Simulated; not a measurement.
# Relaxation around B on the O site in SiO₂

B on the O site in SiO₂, a crystal with space group P3₁21: charge state −2, in a supercell of 72 atoms whose total spin moment was set to 1 μB. The atoms were relaxed with r²SCAN.

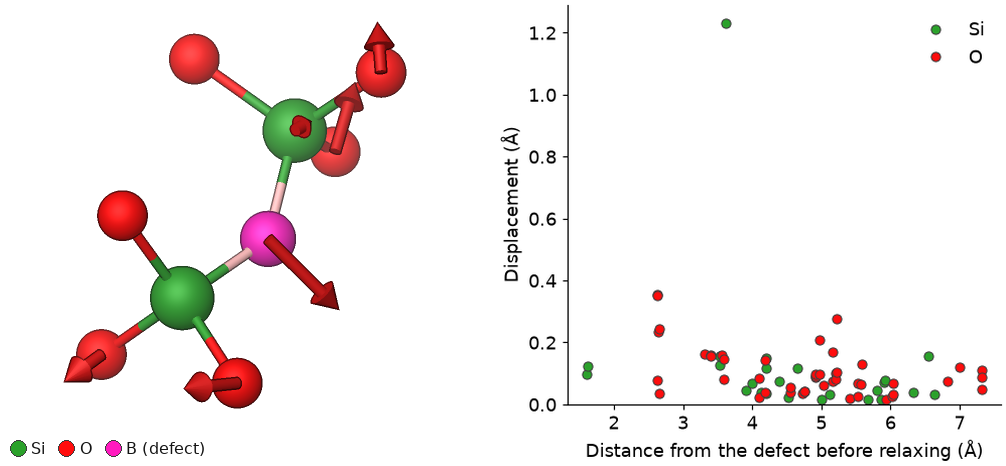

Left: the surroundings of the defect before relaxing, with arrows 3 times as long as the displacements. Right: how far each other atom moves.

The nearest neighbours of the B atom are two Si. Their distance from it grows from 1.61 to 1.88 Å on average. One Si from farther out comes as near as that, 1.93 Å away. B itself leaves the site's centre by 0.46 Å. The largest displacement of another atom is 1.23 Å; beyond 4.9 Å, half the shortest distance between a defect and its periodic image, no atom moves by more than 0.28 Å.

Measured cost: 11 min on 4 threads of Arm Neoverse V1, shared host (relaxation of atoms, r2SCAN, spin-polarised, Si24BO47, 72 atoms, charge -2, k-mesh 1×1×1, cutoff 500 eV).
